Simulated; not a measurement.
# Magnetic order of RbVF₃ against temperature

RbVF₃ in the cubic space group Pm3̄m, a = 4.182 Å. Exchange couplings were computed with PBEsol+U (a plane-wave cutoff of 420 eV and 4 × 8 × 8 k-points for the magnetic cell of 10 atoms), with U = 3.2 eV on V d, in the antiferromagnetic state. A classical Heisenberg model with these couplings (pairs out to 4.2 Å, 768 spins in a periodic cell) was then sampled by Monte Carlo. The order parameter is 1 when all spins follow the pattern of the state that the couplings come from.

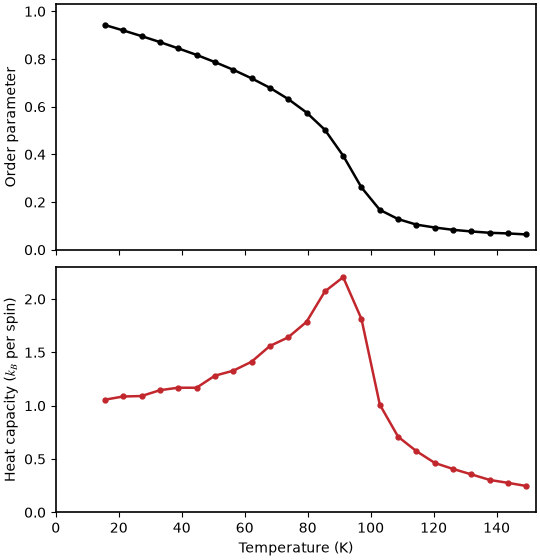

The heat capacity is highest at 91 K, and the order parameter falls through one half at 86 K. Mean-field theory with the same couplings gives 130 K, 42 % more: it leaves out fluctuations, and the small cell moves the peak down by a few per cent too. The heat capacity tends to about 1 k_B per spin at low temperature, as it must for classical spins; real, quantum spins freeze out and it goes to zero. Whether the real crystal orders in this way isn't compared here.

Run time: 1.9 min on 4 threads of Intel Xeon Platinum 8488C (Sapphire Rapids), shared host (SCF, exchange couplings and bands, from a saved state, PBEsol+U, spin-polarised, RbVF3, 10 atoms, k-mesh 4×8×8, cutoff 420 eV). The earlier runs whose files it reads are not counted.
